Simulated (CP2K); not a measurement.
**UPBE/DZVP-MOLOPT-SR-GTH (core potential) run of NH (imidogen)**

Aim: the vertical electron affinity of NH (imidogen) at UPBE/DZVP-MOLOPT-SR-GTH (core potential), from 2 runs. 

Program for the calculation: CP2K 2026.2.

**What is known from experiment.**

Q: What is the bond length?
A: The isotope-independent Born–Oppenheimer equilibrium distance is 103.606721 ± 0.000013 pm, derived from a Dunham analysis of rotational and ro-vibrational data for NH, ¹⁵NH, ND and ¹⁵ND [1].

Q: What are the rotational constants of ¹⁵ND?
A: Millimetre and submillimetre-wave spectroscopy of a discharge in ¹⁵N₂, D₂ and argon, in a cell cooled by liquid nitrogen, gives B₀ = 261083.4809 ± 0.0096 MHz and B₁ = 253597.797 ± 0.024 MHz, with 1σ statistical errors [1]. Zero-point motion places B₀ about 1.4 % below the equilibrium constant, as half the step from B₀ to B₁ shows.

Q: How large is the spin-spin splitting?
A: For ¹⁵ND in v = 0, the same spectra give the electron spin-spin parameter λ₀ = 27544.852 ± 0.022 MHz [1]; the zero-field splitting D is 2λ.

Q: What are the hyperfine constants?
A: In v = 0 of ¹⁵ND, the Fermi contact constants b_F are −26.519 ± 0.020 MHz for ¹⁵N and −10.062 ± 0.021 MHz for D, and the dipolar constants c are 95.154 ± 0.056 MHz and 14.236 ± 0.078 MHz [1]. The deuterium quadrupole coupling eQq is 0.271 ± 0.093 MHz [1], so its 1σ error is about a third of the value.

Q: Where does NH emit?
A: A peak at 336.0 nm in the optical emission of an Ar/H₂/N₂ hollow cathode discharge is attributed, with reference to earlier work, to the A ³Π–X ³Σ⁻ band [2]. It is the position of an emission band, not a vertical excitation energy.

Sources

[1] "The rotational spectrum of $^{15}$ND. Isotopic-independent Dunham-type analysis of the imidogen radical" (2018, arXiv:1811.02370)
[2] "Generation of Ammonia in a Pulsed Hollow Cathode Discharge Operated in an Ar/H2/N2 Gas Mixture Detected by Fourier Transform Infrared" (2024, doi:10.1021/acssuschemeng.4c08054)

This is context; the session makes no direct comparison.

## Step 1: Starting point

NH: 2 atoms, total charge 0, spin state triplet. SMILES: `[NH]`. The bond length is the measured one.

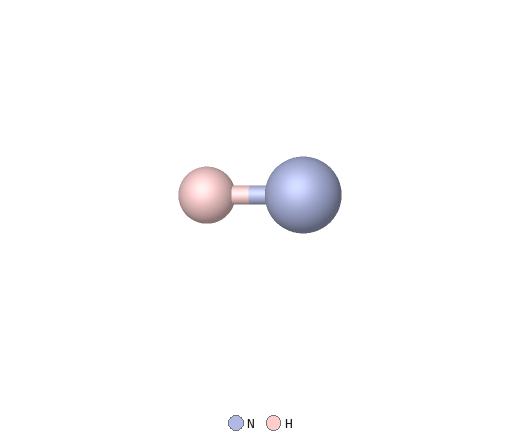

Viewed from a chosen angle; nitrogen light blue, hydrogen pink.

## Step 2: The energy at UPBE/DZVP-MOLOPT-SR-GTH (core potential)

Input file gas.inp:

```
&GLOBAL
    PROJECT_NAME gas
    RUN_TYPE ENERGY
    PRINT_LEVEL MEDIUM
&END GLOBAL

&FORCE_EVAL
    METHOD Quickstep
    &DFT
        BASIS_SET_FILE_NAME BASIS_MOLOPT
        POTENTIAL_FILE_NAME GTH_POTENTIALS
        MULTIPLICITY 3
        UKS T
        ! Quickstep
        &QS
            METHOD GPW
            EPS_DEFAULT 1.0E-10
        &END QS
        &MGRID
            CUTOFF 400
            REL_CUTOFF 50
            NGRIDS 4
        &END MGRID
        &POISSON
            PERIODIC NONE
            POISSON_SOLVER WAVELET
        &END POISSON
        ! self-consistent field
        &SCF
            SCF_GUESS ATOMIC
            EPS_SCF 1.0E-06
            MAX_SCF 40
            &OT
                MINIMIZER CG
                PRECONDITIONER FULL_ALL
            &END OT
            &OUTER_SCF
                EPS_SCF 1.0E-06
                MAX_SCF 8
            &END OUTER_SCF
        &END SCF
        &XC
            &XC_FUNCTIONAL PBE
            &END XC_FUNCTIONAL
        &END XC
        ! extra output
        &PRINT
            &MOMENTS
                PERIODIC F
                REFERENCE COM
                MAX_MOMENT 1
            &END MOMENTS
            &MO_CUBES
                NLUMO 3
                NHOMO -1
                WRITE_CUBE F
            &END MO_CUBES
            &HIRSHFELD OFF
            &END HIRSHFELD
        &END PRINT
    &END DFT
    &SUBSYS
        &CELL
            ABC 11 11 11
            PERIODIC NONE
        &END CELL
        &COORD
            N      0.000000     0.000000     0.000000
            H      0.000000     0.000000     1.036210
        &END COORD
        &TOPOLOGY
            &CENTER_COORDINATES
            &END CENTER_COORDINATES
        &END TOPOLOGY
        &KIND N
            BASIS_SET DZVP-MOLOPT-SR-GTH-q5
            POTENTIAL GTH-PBE-q5
        &END KIND
        &KIND H
            BASIS_SET DZVP-MOLOPT-SR-GTH-q1
            POTENTIAL GTH-PBE-q1
        &END KIND
    &END SUBSYS
&END FORCE_EVAL
```

Started as:

```console
$ OMP_NUM_THREADS=1 cp2k.psmp -i gas.inp > gas.out 2>&1
```

Log:

```text
CP2K| version string:                                       CP2K version 2026.2
[...]
 GLOBAL| Method name                                                        CP2K
[...]
 GLOBAL| Run type                                                         ENERGY
[...]
 DFT| Spin unrestricted (spin-polarized) Kohn-Sham calculation               UKS
 DFT| Multiplicity                                                             3
[...]
 DFT| Charge                                                                   0
[...]
 FUNCTIONAL| PBE:
 QS| Method:                                                                 GPW
[...]
 QS| Density cutoff [a.u.]:                                                200.0
[...]
 QS| Relative density cutoff [a.u.]:                                        25.0
[...]
                             - Atoms:                                          2
[...]
                             - Spherical basis functions:                     18
[...]
 Number of electrons:                                                          4
[...]
     1 OT CG       0.15E+00    3.9     0.18117666       -10.0745787428 -1.01E+01
[...]
    15 OT CG       0.24E+00    3.8     0.00000045       -10.4081383036 -1.88E-11
  *** SCF run converged in    15 steps ***
[...]
  Overlap energy of the core charge distribution:               0.00000004339729
  Self energy of the core charge distribution:                -26.26109279861479
  Core Hamiltonian energy:                                      7.53906131238596
  Hartree energy:                                              11.09921053967398
  Exchange-correlation energy:                                 -2.78531740043268
  Total energy:                                               -10.40813830359023
[...]
                     Mulliken Population Analysis
 #  Atom  Element  Kind  Atomic population (alpha,beta) Net charge  Spin moment
       1     N        1         3.553633     1.554573    -0.108205     1.999060
       2     H        2         0.446367     0.445427     0.108205     0.000940
 # Total charge and spin        4.000000     2.000000     0.000000     2.000000
[...]
  Dipole moment [Debye]
    X= -0.4335693E-06 Y=  0.1105808E-05 Z=  0.1589850E+01  Total=      1.5898499
[...]
 HOMO - LUMO gap [eV] :    4.638136
 ENERGY| Total FORCE_EVAL ( QS ) energy [hartree]            -10.408138303590228
[...]
```

Run time: 92 s. Hardware: 1 thread of Arm Neoverse V1, shared host; peak memory 1.2 GiB.

## Step 3: The doublet anion

Input file qs.inp:

```
&FORCE_EVAL
  METHOD QS
  &DFT
    BASIS_SET_FILE_NAME BASIS_MOLOPT
    POTENTIAL_FILE_NAME GTH_POTENTIALS
    CHARGE -1
    MULTIPLICITY 2
    UNRESTRICTED_KOHN_SHAM T
    &QS
      METHOD GPW
      EPS_DEFAULT 1.0E-10
    &END QS
    &MGRID
      CUTOFF 400
      REL_CUTOFF 50
      NGRIDS 4
    &END MGRID
    &POISSON
      PERIODIC NONE
      POISSON_SOLVER WAVELET
    &END POISSON
    &SCF
      SCF_GUESS ATOMIC
      EPS_SCF 1.0E-06
      MAX_SCF 30
      &OT
        MINIMIZER DIIS
        PRECONDITIONER FULL_ALL
      &END OT
      &OUTER_SCF
        EPS_SCF 1.0E-06
        MAX_SCF 5
      &END OUTER_SCF
    &END SCF
    &XC
      &XC_FUNCTIONAL PBE
      &END XC_FUNCTIONAL
    &END XC
    &PRINT
      &MOMENTS
        PERIODIC F
        REFERENCE COM
        MAX_MOMENT 1
      &END MOMENTS
      &MO_CUBES
        NLUMO 1
        NHOMO -1
        WRITE_CUBE F
      &END MO_CUBES
      &HIRSHFELD OFF
      &END HIRSHFELD
    &END PRINT
  &END DFT
  &SUBSYS
    &CELL
      ABC 11 11 11
      PERIODIC NONE
    &END CELL
    &COORD
      N      0.000000     0.000000     0.000000
      H      0.000000     0.000000     1.036210
    &END COORD
    &TOPOLOGY
      &CENTER_COORDINATES
      &END CENTER_COORDINATES
    &END TOPOLOGY
    &KIND N
      BASIS_SET DZVP-MOLOPT-SR-GTH-q5
      POTENTIAL GTH-PBE-q5
    &END KIND
    &KIND H
      BASIS_SET DZVP-MOLOPT-SR-GTH-q1
      POTENTIAL GTH-PBE-q1
    &END KIND
  &END SUBSYS
&END FORCE_EVAL

&GLOBAL
  PROJECT_NAME qs
  RUN_TYPE ENERGY
  PRINT_LEVEL MEDIUM
&END GLOBAL
```

Started as:

```console
$ OMP_NUM_THREADS=1 cp2k.psmp -i qs.inp > qs.out 2>&1
```

Log:

```text
CP2K| version string:                                       CP2K version 2026.2
[...]
 GLOBAL| Method name                                                        CP2K
[...]
 GLOBAL| Run type                                                         ENERGY
[...]
 DFT| Spin unrestricted (spin-polarized) Kohn-Sham calculation               UKS
 DFT| Multiplicity                                                             2
[...]
 DFT| Charge                                                                  -1
[...]
 FUNCTIONAL| PBE:
 QS| Method:                                                                 GPW
[...]
 QS| Density cutoff [a.u.]:                                                200.0
[...]
 QS| Relative density cutoff [a.u.]:                                        25.0
[...]
                             - Atoms:                                          2
[...]
                             - Spherical basis functions:                     18
[...]
 Number of electrons:                                                          4
[...]
     1 OT DIIS     0.15E+00    4.1     0.18199876        -9.9142263723 -9.91E+00
[...]
    15 OT DIIS     0.15E+00    4.1     0.00000075       -10.3960063930 -2.78E-11
  *** SCF run converged in    15 steps ***
[...]
  Overlap energy of the core charge distribution:               0.00000004339729
  Self energy of the core charge distribution:                -26.26109279861479
  Core Hamiltonian energy:                                      7.68686552971702
  Hartree energy:                                              11.21746369389937
  Exchange-correlation energy:                                 -3.03924286141996
  Total energy:                                               -10.39600639302106
[...]
                     Mulliken Population Analysis
 #  Atom  Element  Kind  Atomic population (alpha,beta) Net charge  Spin moment
       1     N        1         3.482208     2.492906    -0.975114     0.989302
       2     H        2         0.517792     0.507094    -0.024886     0.010698
 # Total charge and spin        4.000000     3.000000    -1.000000     1.000000
[...]
  Dipole moment [Debye]
    X=  0.5881155E-06 Y=  0.1053175E-05 Z=  0.1029160E+01  Total=      1.0291599
[...]
 HOMO - LUMO gap [eV] :    0.877604
 ENERGY| Total FORCE_EVAL ( QS ) energy [hartree]            -10.396006393021059
[...]
```

Wall time 61 s (1 thread of Arm Neoverse V1, shared host); peak memory 1.2 GiB.

## Step 4: Summary of results

At UPBE/DZVP-MOLOPT-SR-GTH (core potential):

```
                                         quantity         value
                         triplet NH: total energy  -10.40814 Eh
                        triplet NH: dipole moment        1.59 D
   triplet NH: HOMO energy (highest over α and β)      -7.92 eV
    triplet NH: LUMO energy (lowest over α and β)      -3.86 eV
                                 triplet NH: ⟨S²⟩         2.005
                      doublet anion: total energy  -10.39601 Eh
doublet anion: HOMO energy (highest over α and β)       4.78 eV
 doublet anion: LUMO energy (lowest over α and β)       5.66 eV
                              doublet anion: ⟨S²⟩         0.752
vertical electron affinity (to the doublet anion)     -0.330 eV
```

What this shows: The anion lies 0.33 eV (7.6 kcal/mol) above the neutral: the electron isn't bound at this level, and such a value depends on the basis. Without diffuse functions anions come out too high. The HOMO (doublet anion) lies at positive energy, 4.78 eV, as semi-local functionals often give for anions; only total energies tell whether the electron is bound.
